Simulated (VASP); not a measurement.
# Mo under strain, part 2 of 3

How does the pressure of Mo answer to a change of volume? The bands are shown for each cell. All runs use PBE. Left out of this account: 1 further run (self-consistent run: a reference on another mesh). The start is a cell from a database of measured crystal structures.

VASP 6.6.1; PBE; plane waves and PAW (Mo_sv).

Still holding for the runs below: Spin-orbit coupling is off here; it would split degenerate levels.

So far, pressure (GPa): step 2 (bands, cell as listed) 3.25; step 3 (cell volume +4.0 %) -6.73.

## Step 4: Bands, volume times 1.08

The cell is expanded evenly, with fractional positions held.

The input, INCAR:

```
SYSTEM = Mo
PREC = Accurate
ENCUT = 400
EDIFF = 1E-06
NELM = 100
ISMEAR = -1
SIGMA = 0.05
LREAL = .FALSE.
ALGO = Normal
GGA = PE
NBANDS = 18
LASPH = .TRUE.
LORBIT = 11
LWAVE = .FALSE.
LCHARG = .FALSE.
KPAR = 2
```

The input, POSCAR:

```
Mo
1.0
   -1.6143010825      1.6143010825      1.6143010825
    1.6143010825     -1.6143010825      1.6143010825
    1.6143010825      1.6143010825     -1.6143010825
Mo
1
Direct
    0.0000000000      0.0000000000      0.0000000000
```

The input, KPOINTS:

```
Automatic mesh
0
Gamma
17 17 17
0 0 0
```

The input, KPOINTS_OPT:

```
Line mode
16
Line-mode
Reciprocal
  0.00000000   0.00000000   0.00000000 GAMMA
  0.50000000  -0.50000000   0.50000000 H

  0.50000000  -0.50000000   0.50000000 H
  0.00000000   0.00000000   0.50000000 N

  0.00000000   0.00000000   0.50000000 N
  0.00000000   0.00000000   0.00000000 GAMMA

  0.00000000   0.00000000   0.00000000 GAMMA
  0.25000000   0.25000000   0.25000000 P

  0.25000000   0.25000000   0.25000000 P
  0.50000000  -0.50000000   0.50000000 H

  0.25000000   0.25000000   0.25000000 P
  0.00000000   0.00000000   0.50000000 N
```

The projector-augmented-wave data sets are Mo_sv (PBE family, release 64).

The run is started by

```sh
> mpirun -np 2 vasp_std
```

Log:

```text
[... set-up lines as in an earlier step ...]
 entering main loop
       N       E                     dE             d eps       ncg     rms          rms(c)
DAV:   1     0.834605774584E+02    0.83461E+02   -0.62959E+03  6068   0.655E+02
DAV:   2    -0.104289967832E+02   -0.93890E+02   -0.89836E+02  6774   0.224E+02
DAV:   3    -0.116157030751E+02   -0.11867E+01   -0.11816E+01  6792   0.250E+01
DAV:   4    -0.116182738156E+02   -0.25707E-02   -0.25706E-02  6676   0.134E+00
DAV:   5    -0.116182849116E+02   -0.11096E-04   -0.11094E-04  6620   0.797E-02    0.124E+01
DAV:   6    -0.109760087625E+02    0.64228E+00   -0.47926E-01  6150   0.791E+00    0.298E+00
DAV:   7    -0.108965792530E+02    0.79430E-01   -0.76565E-02  6508   0.311E+00    0.110E+00
DAV:   8    -0.108924979633E+02    0.40813E-02   -0.43400E-03  6350   0.601E-01    0.210E-01
DAV:   9    -0.108925737224E+02   -0.75759E-04   -0.10084E-04  7210   0.907E-02    0.785E-02
DAV:  10    -0.108925835709E+02   -0.98485E-05   -0.13153E-05  6484   0.316E-02    0.660E-03
DAV:  11    -0.108925840074E+02   -0.43659E-06   -0.10076E-07  3764   0.277E-03
   1 F= -.10892584E+02 E0= -.10890480E+02  d E =-.420717E-02
 Start KPOINTS_OPT (optional k-point list driver)
k-point batch [1-96\96]
       N       E                     dE             ncg
DAV:   1    -0.762435798304E+04   -0.54036E+05     3480
DAV:   2    -0.169018480713E+05   -0.92775E+04     3944
DAV:   3    -0.170177806571E+05   -0.11593E+03     3960
DAV:   4    -0.170180533524E+05   -0.27270E+00     3910
DAV:   5    -0.170180546459E+05   -0.12934E-02     3826
DAV:   6    -0.170180546570E+05   -0.11122E-04     3978
DAV:   7    -0.170180546571E+05   -0.13615E-06     2974
```

Wall time 11 s (2 MPI ranks of Intel Xeon Platinum 8488C (Sapphire Rapids), shared host); peak memory 0.29 GiB.

Parts of OUTCAR (step 4):

```text
  LATTYP: Found a body centered cubic cell.
 ALAT       =     3.2286021650

The static configuration has the point symmetry O_h .

 Found    165 irreducible k-points:

   ENCUT  =  400.0 eV  29.40 Ry    5.42 a.u.   4.56  4.56  4.56*2*pi/ulx,y,z

   NELECT =      14.0000    total number of electrons

 E-fermi :  11.4492

 k-point     1 :       0.0000    0.0000    0.0000
  band No.  band energies     occupation
    ...
      4     -23.2657      2.00000
      5       4.4641      2.00000
      6      10.2062      2.00000
      7      10.2062      2.00000
      8      10.2062      2.00000
      9      12.9670      0.00000
     10      12.9670      0.00000
     11      26.1518      0.00000
     12      26.1518      0.00000
     13      26.1518      0.00000
    ...

 k-point     2 :       0.0588    0.0000    0.0000
  band No.  band energies     occupation
    ...
      4     -23.2659      2.00000
      5       4.6057      2.00000
      6      10.1292      2.00000
      7      10.1943      2.00000
      8      10.3363      2.00000
      9      12.8561      0.00000
     10      12.9697      0.00000
     11      26.2515      0.00000
     12      26.3878      0.00000
     13      26.4012      0.00000
    ...

  Total       -1.5579980     -1.5579980     -1.5579980      0.0000000      0.0000000      0.0000000
  in kB     -148.3419162   -148.3419162   -148.3419162      0.0000000      0.0000000      0.0000000
  external PRESSURE =    -148.3419162 kB  Pullay stress =       0.0000000 kB

  energy-cutoff  :      400.00
  volume of cell :       16.83
      direct lattice vectors                 reciprocal lattice vectors
    -1.614301082  1.614301082  1.614301082     0.000000000  0.309731565  0.309731565
     1.614301082 -1.614301082  1.614301082     0.309731565  0.000000000  0.309731565
     1.614301082  1.614301082 -1.614301082     0.309731565  0.309731565  0.000000000

 POSITION                                       TOTAL-FORCE (eV/Angst)
 -----------------------------------------------------------------------------------
      0.00000      0.00000      0.00000         0.000000      0.000000     -0.000000
 -----------------------------------------------------------------------------------
    total drift:                                0.000000     -0.000000     -0.000000

  FREE ENERGIE OF THE ION-ELECTRON SYSTEM (eV)
  ---------------------------------------------------
  free  energy   TOTEN  =       -10.8925840074 eV

  energy  without entropy=      -10.8883768366  energy(sigma->0) =      -10.89048042

 total charge
# of ion       s       p       d       tot
------------------------------------------
    1        2.358   6.183   3.802  12.342

[... 4 parts as in an earlier step ...]

[... 6 further parts left out ...]
```

This step gave:

| Item | Value |
| --- | --- |
| free energy (TOTEN) | -10.89 eV |
| energy at zero smearing | -10.89 eV |
| Fermi energy | 11.45 eV |
| pressure | -14.83 GPa |

The electronic bands at the labelled points (eV, zero at the Fermi level; # counts the bands kept):

| point | #1 | #2 | #3 | #4 | #5 | #6 |
| --- | --- | --- | --- | --- | --- | --- |
| Γ | -6.99 | -1.24 | -1.24 | -1.24 | 1.52 | 1.52 |
| H | -4.90 | -4.90 | 3.56 | 3.56 | 3.56 | 8.51 |
| N | -4.90 | -3.08 | 1.37 | 1.51 | 2.08 | 4.23 |
| Γ | -6.99 | -1.24 | -1.24 | -1.24 | 1.52 | 1.52 |
| P | -2.46 | -2.46 | -2.46 | 2.18 | 2.18 | 8.83 |
| H | -4.90 | -4.90 | 3.56 | 3.56 | 3.56 | 8.51 |
| jump to P | -2.46 | -2.46 | -2.46 | 2.18 | 2.18 | 8.83 |
| N | -4.90 | -3.08 | 1.37 | 1.51 | 2.08 | 4.23 |

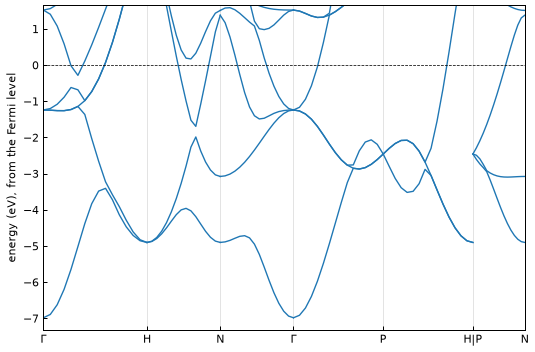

Electronic bands along the path.

 The pressure is -14.83 GPa.

For the pressure, step 2 gave 3.25 GPa; this run, with cell volume +8.0 %, gives -14.8 GPa.

## Step 5: Bands, sheared, principal strains -2.0, -0.5, +2.5 %

The cell is sheared at fixed volume, which lowers its symmetry.

INCAR is that of step 4.

The input, POSCAR:

```
Mo
1.0
   -1.5514900000      1.5986520000      1.6257710000
    1.5438960000     -1.5609810000      1.5805050000
    1.5419100000      1.5514010000     -1.5881000000
Mo
1
Direct
    0.0000000000      0.0000000000      0.0000000000
```

KPOINTS is that of step 4.

The input, KPOINTS_OPT:

```
Line mode
16
Line-mode
Reciprocal
  0.50000000   0.00000000  -0.50000000 X
  0.00000000   0.00000000   0.00000000 GAMMA

  0.00000000   0.00000000   0.00000000 GAMMA
 -0.50000000   0.00000000   0.00000000 Y

  0.00000000   0.00000000  -0.50000000 L
  0.00000000   0.00000000   0.00000000 GAMMA

  0.00000000   0.00000000   0.00000000 GAMMA
  0.00000000   0.50000000   0.00000000 Z

  0.50000000   0.50000000  -0.50000000 N
  0.00000000   0.00000000   0.00000000 GAMMA

  0.00000000   0.00000000   0.00000000 GAMMA
 -0.50000000   0.50000000   0.00000000 M

  0.00000000   0.50000000  -0.50000000 R
  0.00000000   0.00000000   0.00000000 GAMMA
```

The run is started by

```sh
> mpirun -np 2 vasp_std
```

Log:

```text
[... set-up lines as in an earlier step ...]
 entering main loop
       N       E                     dE             d eps       ncg     rms          rms(c)
DAV:   1     0.844171836380E+02    0.84417E+02   -0.63240E+03 91172   0.660E+02
DAV:   2    -0.103811284722E+02   -0.94798E+02   -0.90756E+02100504   0.226E+02
DAV:   3    -0.115714749932E+02   -0.11903E+01   -0.11858E+01101878   0.252E+01
DAV:   4    -0.115738692383E+02   -0.23942E-02   -0.23941E-02 99660   0.130E+00
DAV:   5    -0.115738783648E+02   -0.91264E-05   -0.91247E-05 98608   0.729E-02    0.148E+01
DAV:   6    -0.110045622150E+02    0.56932E+00   -0.41022E-01 91968   0.742E+00    0.412E+00
DAV:   7    -0.109233970552E+02    0.81165E-01   -0.81321E-02 95864   0.327E+00    0.945E-01
DAV:   8    -0.109194504609E+02    0.39466E-02   -0.40006E-03 94948   0.579E-01    0.178E-01
DAV:   9    -0.109194983689E+02   -0.47908E-04   -0.80645E-05107432   0.838E-02    0.800E-02
DAV:  10    -0.109195058912E+02   -0.75223E-05   -0.12996E-05 96522   0.345E-02    0.363E-03
DAV:  11    -0.109195062760E+02   -0.38484E-06   -0.13269E-07 54732   0.327E-03
   1 F= -.10919506E+02 E0= -.10917212E+02  d E =-.458883E-02
 Start KPOINTS_OPT (optional k-point list driver)
k-point batch [1-112\112]
       N       E                     dE             ncg
DAV:   1     0.276723728923E+05   -0.41723E+05     4128
DAV:   2     0.168403124387E+05   -0.10832E+05     4562
DAV:   3     0.167028491369E+05   -0.13746E+03     4576
DAV:   4     0.167025467193E+05   -0.30242E+00     4466
DAV:   5     0.167025454135E+05   -0.13058E-02     4484
DAV:   6     0.167025454032E+05   -0.10312E-04     4478
DAV:   7     0.167025454030E+05   -0.18449E-06     3534
```

Run time: 1.7 min. Hardware: 2 MPI ranks; peak memory 1.4 GiB.

Parts of OUTCAR (step 5):

```text
   k-points           NKPTS =   2457   k-points in BZ     NKDIM =   2457   number of bands    NBANDS=     18

   ENCUT  =  400.0 eV  29.40 Ry    5.42 a.u.   4.50  4.41  4.41*2*pi/ulx,y,z

   NELECT =      14.0000    total number of electrons

 E-fermi :  12.6819

 k-point     1 :       0.0000    0.0000    0.0000
  band No.  band energies     occupation
    ...
      4     -21.8640      2.00000
      5       5.4013      2.00000
      6      11.0301      2.00000
      7      11.1859      2.00000
      8      11.6198      2.00000
      9      14.0716      0.00000
     10      14.5515      0.00000
     11      27.0516      0.00000
     12      27.5516      0.00000
     13      27.9019      0.00000
    ...

  Total        0.9600332      0.2850296     -0.2369171      0.0588734     -0.2626479      0.0451686
  in kB       98.7204226     29.3096555    -24.3622416      6.0539696    -27.0081448      4.6446959
  external PRESSURE =      34.5559455 kB  Pullay stress =       0.0000000 kB

 POSITION                                       TOTAL-FORCE (eV/Angst)
 -----------------------------------------------------------------------------------
      0.00000      0.00000      0.00000         0.000000      0.000000     -0.000000
 -----------------------------------------------------------------------------------
    total drift:                                0.000000      0.000000      0.000000

  FREE ENERGIE OF THE ION-ELECTRON SYSTEM (eV)
  ---------------------------------------------------
  free  energy   TOTEN  =       -10.9195062760 eV

  energy  without entropy=      -10.9149174502  energy(sigma->0) =      -10.91721186

[... 2 parts as in an earlier step ...]

[... 13 further parts left out ...]
```

The path and its labels are those of the sheared lattice, so a letter need not mean the same point as in the unstrained cell.

Numbers from this step:

```
irreducible k-points    : 2457
symmetry operations     : 2
free energy (TOTEN)     : -10.92 eV
energy at zero smearing : -10.92 eV
Fermi energy            : 12.68 eV
pressure                : 3.456 GPa
```

The electronic bands at the labelled points (eV, zero at the Fermi level; # counts the bands kept):

| point | #1 | #2 | #3 | #4 | #5 | #6 |
| --- | --- | --- | --- | --- | --- | --- |
| X | -5.38 | -3.48 | 1.58 | 1.59 | 2.44 | 4.68 |
| Γ | -7.28 | -1.65 | -1.50 | -1.06 | 1.39 | 1.87 |
| Y | -5.34 | -3.28 | 1.26 | 1.46 | 2.34 | 4.55 |
| jump to L | -5.41 | -3.66 | 1.81 | 1.86 | 2.44 | 4.80 |
| Γ | -7.28 | -1.65 | -1.50 | -1.06 | 1.39 | 1.87 |
| Z | -5.38 | -3.46 | 1.54 | 1.66 | 2.39 | 4.74 |
| jump to N | -5.54 | -5.46 | 3.70 | 4.04 | 4.15 | 8.53 |
| Γ | -7.28 | -1.65 | -1.50 | -1.06 | 1.39 | 1.87 |
| M | -5.40 | -3.69 | 1.71 | 1.92 | 2.51 | 4.72 |
| jump to R | -5.37 | -3.14 | 1.23 | 1.64 | 2.01 | 4.81 |
| Γ | -7.28 | -1.65 | -1.50 | -1.06 | 1.39 | 1.87 |

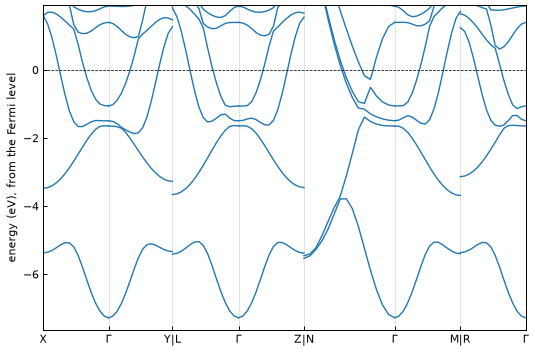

Electronic bands along the path.

 The pressure is 3.46 GPa, and the symmetry operations fall from 48 to 2.

## Step 6: Bands, volume times 0.96

The cell is compressed evenly, with fractional positions held.

INCAR is that of step 5.

The input, POSCAR:

```
Mo
1.0
   -1.5521500284      1.5521500284      1.5521500284
    1.5521500284     -1.5521500284      1.5521500284
    1.5521500284      1.5521500284     -1.5521500284
Mo
1
Direct
    0.0000000000      0.0000000000      0.0000000000
```

KPOINTS is that of step 5.

The input, KPOINTS_OPT:

```
Line mode
16
Line-mode
Reciprocal
  0.00000000   0.00000000   0.00000000 GAMMA
  0.50000000  -0.50000000   0.50000000 H

  0.50000000  -0.50000000   0.50000000 H
  0.00000000   0.00000000   0.50000000 N

  0.00000000   0.00000000   0.50000000 N
  0.00000000   0.00000000   0.00000000 GAMMA

  0.00000000   0.00000000   0.00000000 GAMMA
  0.25000000   0.25000000   0.25000000 P

  0.25000000   0.25000000   0.25000000 P
  0.50000000  -0.50000000   0.50000000 H

  0.25000000   0.25000000   0.25000000 P
  0.00000000   0.00000000   0.50000000 N
```

The run is started by

```sh
> mpirun -np 2 vasp_std
```

Log:

```text
[... set-up lines as in an earlier step ...]
 entering main loop
       N       E                     dE             d eps       ncg     rms          rms(c)
DAV:   1     0.851028241966E+02    0.85103E+02   -0.62714E+03  6180   0.660E+02
DAV:   2    -0.102799682170E+02   -0.95383E+02   -0.91262E+02  6738   0.227E+02
DAV:   3    -0.115115257156E+02   -0.12316E+01   -0.12268E+01  6812   0.256E+01
DAV:   4    -0.115138725404E+02   -0.23468E-02   -0.23467E-02  6706   0.128E+00
DAV:   5    -0.115138807236E+02   -0.81832E-05   -0.81836E-05  6526   0.696E-02    0.162E+01
DAV:   6    -0.109803320941E+02    0.53355E+00   -0.37619E-01  6180   0.717E+00    0.489E+00
DAV:   7    -0.108984144253E+02    0.81918E-01   -0.83459E-02  6452   0.334E+00    0.870E-01
DAV:   8    -0.108945218052E+02    0.38926E-02   -0.38977E-03  6382   0.574E-01    0.159E-01
DAV:   9    -0.108945630978E+02   -0.41293E-04   -0.66150E-05  7142   0.762E-02    0.826E-02
DAV:  10    -0.108945686135E+02   -0.55157E-05   -0.13335E-05  6506   0.366E-02    0.422E-03
DAV:  11    -0.108945692180E+02   -0.60443E-06   -0.15110E-07  3638   0.364E-03
   1 F= -.10894569E+02 E0= -.10892620E+02  d E =-.389936E-02
 Start KPOINTS_OPT (optional k-point list driver)
k-point batch [1-96\96]
       N       E                     dE             ncg
DAV:   1    -0.568627450103E+04   -0.53243E+05     3552
DAV:   2    -0.148626049020E+05   -0.91763E+04     3934
DAV:   3    -0.149788241949E+05   -0.11622E+03     4056
DAV:   4    -0.149790673941E+05   -0.24320E+00     3884
DAV:   5    -0.149790683565E+05   -0.96235E-03     3802
DAV:   6    -0.149790683631E+05   -0.65880E-05     3820
DAV:   7    -0.149790683633E+05   -0.17707E-06     2854
```

The job ended after 11 s (2 MPI ranks; peak memory 0.28 GiB).

From OUTCAR (step 6):

```text
   ENCUT  =  400.0 eV  29.40 Ry    5.42 a.u.   4.38  4.38  4.38*2*pi/ulx,y,z

   NELECT =      14.0000    total number of electrons

 E-fermi :  13.3852

 k-point     1 :       0.0000    0.0000    0.0000
  band No.  band energies     occupation
    ...
      4     -21.1327      2.00000
      5       5.9420      2.00000
      6      11.8626      2.00000
      7      11.8626      2.00000
      8      11.8626      2.00000
      9      15.0564      0.00000
     10      15.0564      0.00000
     11      28.2132      0.00000
     12      28.2132      0.00000
     13      28.2132      0.00000
    ...

  Total        1.4502171      1.4502171      1.4502171     -0.0000000     -0.0000000      0.0000000
  in kB      155.3397171    155.3397171    155.3397171     -0.0000000     -0.0000000      0.0000000
  external PRESSURE =     155.3397171 kB  Pullay stress =       0.0000000 kB

 POSITION                                       TOTAL-FORCE (eV/Angst)
 -----------------------------------------------------------------------------------
      0.00000      0.00000      0.00000         0.000000     -0.000000      0.000000
 -----------------------------------------------------------------------------------
    total drift:                               -0.000000      0.000000      0.000000

  FREE ENERGIE OF THE ION-ELECTRON SYSTEM (eV)
  ---------------------------------------------------
  free  energy   TOTEN  =       -10.8945692180 eV

  energy  without entropy=      -10.8906698566  energy(sigma->0) =      -10.89261954

[... 4 parts as in an earlier step ...]

[... 12 further parts left out ...]
```

Numbers from this step:

| Item | Value |
| --- | --- |
| irreducible k-points | 165 |
| symmetry operations | 48 |
| free energy (TOTEN) | -10.89 eV |
| energy at zero smearing | -10.89 eV |
| Fermi energy | 13.39 eV |
| pressure | 15.53 GPa |

Electronic bands along the path, in eV, zero at the Fermi level; # counts the bands kept:

| point | #1 | #2 | #3 | #4 | #5 | #6 |
| --- | --- | --- | --- | --- | --- | --- |
| Γ | -7.44 | -1.52 | -1.52 | -1.52 | 1.67 | 1.67 |
| H | -5.86 | -5.86 | 4.17 | 4.17 | 4.17 | 9.35 |
| N | -5.67 | -3.69 | 1.73 | 1.74 | 2.39 | 4.99 |
| Γ | -7.44 | -1.52 | -1.52 | -1.52 | 1.67 | 1.67 |
| P | -2.79 | -2.79 | -2.79 | 2.53 | 2.53 | 10.02 |
| H | -5.86 | -5.86 | 4.17 | 4.17 | 4.17 | 9.35 |
| jump to P | -2.79 | -2.79 | -2.79 | 2.53 | 2.53 | 10.02 |
| N | -5.67 | -3.69 | 1.73 | 1.74 | 2.39 | 4.99 |

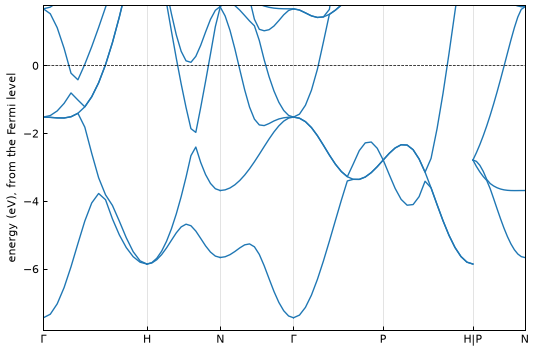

Electronic bands along the path.

 The pressure is 15.53 GPa.

Between step 2 and this run (cell volume -4.0 %) the value for the pressure moves from 3.25 GPa to 15.5 GPa (+377 %).

(Continued in part 3 of 3.)

[Lines on the potential files, build, host, timing and source positions are cut from VASP's logs without a mark.]

[Logs are printed without paths, hosts, clocks, repeated set-up lines and the standing remarks that a program may print on its own settings, such as how far it seeks lower states.]

[Hosts, paths, dates, database ids (printed as entryN), source tags and the programs' standing remarks are cut or masked in the printed files.]

[A measured line is paired with the nearest computed mode of its activity, which favours agreement.]

[In band tables of VASP the shares of atoms and orbitals are scaled to a sum of 1 inside the atoms' spheres.]
